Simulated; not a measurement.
# Phonon dispersion of GaP

GaP in the cubic space group F4̄3m; a = 5.391 Å. The plot shows phonons computed with LDA from force constants that density-functional perturbation theory gave on 4 × 4 × 4 wavevectors, at the computed lattice constants. Acoustic and optical branches have colours of their own. The density of states is smoothed a little.

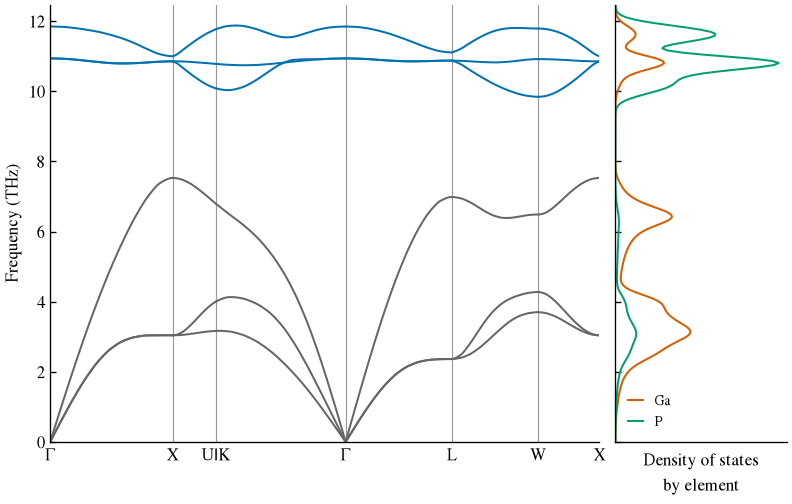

**Which of the acoustic branches coincide along a line from Γ?** Along Γ–X, for example, the two lowest branches coincide: they are the transverse acoustic pair, which reaches 3.04 THz at X.

**What is the highest frequency on the path, in THz and in cm⁻¹?** 11.87 THz, which is 396 cm⁻¹.

**How many atoms does the primitive cell hold, judging by the number of branches?** Two: there are 6 branches, three for each atom.

**What do the slopes of the acoustic branches at Γ tell?** The slopes of the acoustic branches next to Γ give speeds of sound towards X of 3.6 km/s for the two transverse waves and 5.9 km/s for the longitudinal one.

Under the gap Ga carries about 80 % of the kinetic energy, over it P carries about 80 %. The LO–TO splitting is included. It puts the highest mode at Γ, approached from X, at 11.85 THz; without it all modes there would lie at 10.94 THz or below.

The run (DFPT phonons, LDA, GaP, 2 atoms, k-mesh 8×8×8, cutoff 420 eV, q-mesh 4×4×4) took 60 s on 4 threads of Arm Neoverse V2, shared host.
